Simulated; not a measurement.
# Neighbours in La₂Zr₂O₇, shell by shell

La₂Zr₂O₇ (space group Fd3̄m, No. 227), a = 10.739 Å. Cell and atoms were relaxed with PBEsol.

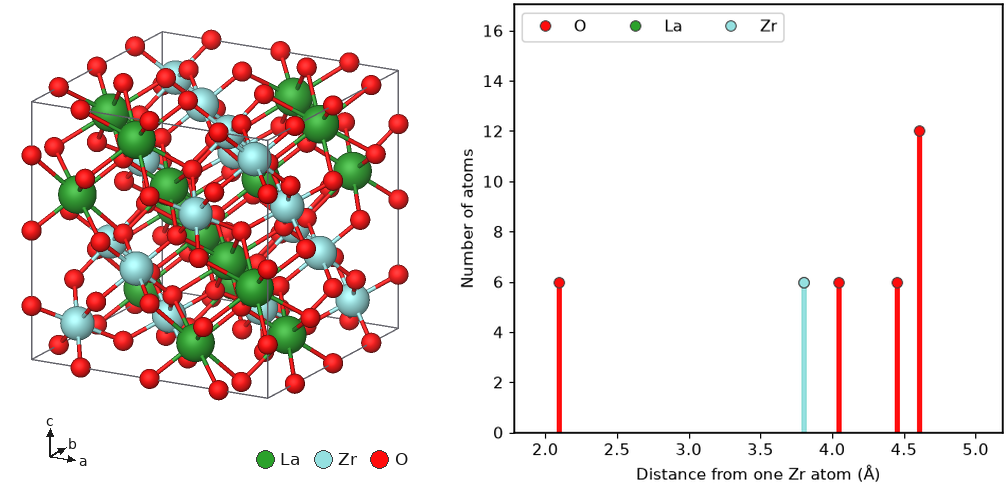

Counting outward from one Zr, the atoms come in shells: 6 O at 2.10 Å, 6 La at 3.80 Å, 6 Zr at 3.80 Å and 6 O at 4.05 Å. These are the distances at which a pair distribution function of the crystal peaks. The nearest other Zr atoms lie 3.80 Å away, 1.81 times as far as the first shell.

```
distance (Å)  element  atoms
       2.096        O      6
       3.797       La      6
       3.797       Zr      6
       4.047        O      6
       4.452        O      6
       4.609        O     12
```

Measured cost: 25 s on 4 threads of Arm Neoverse V1, shared host (cell relaxation, PBEsol, La2Zr2O7, 22 atoms, k-mesh 3×3×3, cutoff 420 eV).
